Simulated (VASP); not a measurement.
# Neighbours in Ta, shell by shell

Tantalum (Ta) (space group Im3̄m, No. 229); a = 3.281 Å. This is the relaxed structure, by PBEsol in VASP.

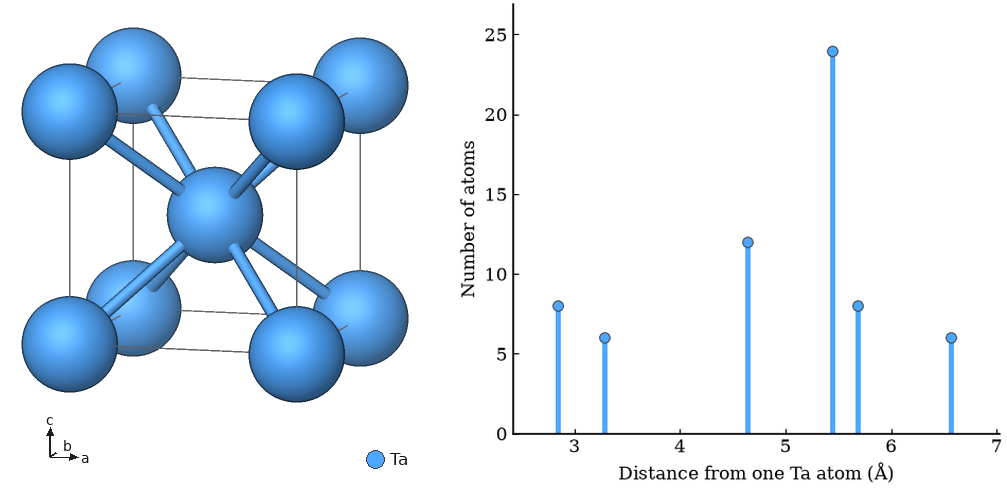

Counting outward from one Ta, the atoms come in shells: 8 Ta at 2.84 Å, 6 Ta at 3.28 Å, 12 Ta at 4.64 Å and 24 Ta at 5.44 Å. Eight nearest neighbours with six more only 15 % farther out mark a body-centred cubic lattice. These are the distances at which a pair distribution function of the crystal peaks.

| distance (Å) | element | atoms |
| --- | --- | --- |
| 2.842 | Ta | 8 |
| 3.281 | Ta | 6 |
| 4.640 | Ta | 12 |
| 5.441 | Ta | 24 |
| 5.683 | Ta | 8 |
| 6.562 | Ta | 6 |

Cost of the run (VASP, cell relaxation, PBEsol, Ta, 1 atom, k-mesh 18×18×18, cutoff 450 eV): 19 s of wall time on 4 MPI ranks of Intel Xeon Platinum 8259CL at 2.50GHz (Skylake/Cascade Lake), shared host.
